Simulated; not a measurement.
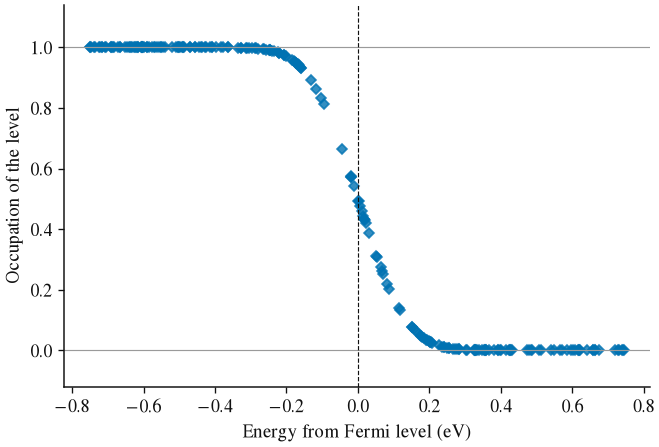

Occupations of the one-electron levels of the k mesh against their energy, from a run on La₃Mg, space group I4/mmm (No. 139), 4 atoms in the cell, with the program.

> Name the smearing function and its width.

Gaussian smearing with a width of 0.15 eV. The occupations stay between 0 and 1 and die off fast, as an error function; the slope at the Fermi level is 1/(√π × width).

Cost: the run behind this (4 atoms in its input) took 1.7 min of wall time on one thread of Arm Neoverse V1. The host was shared with other jobs. The program was a development build.
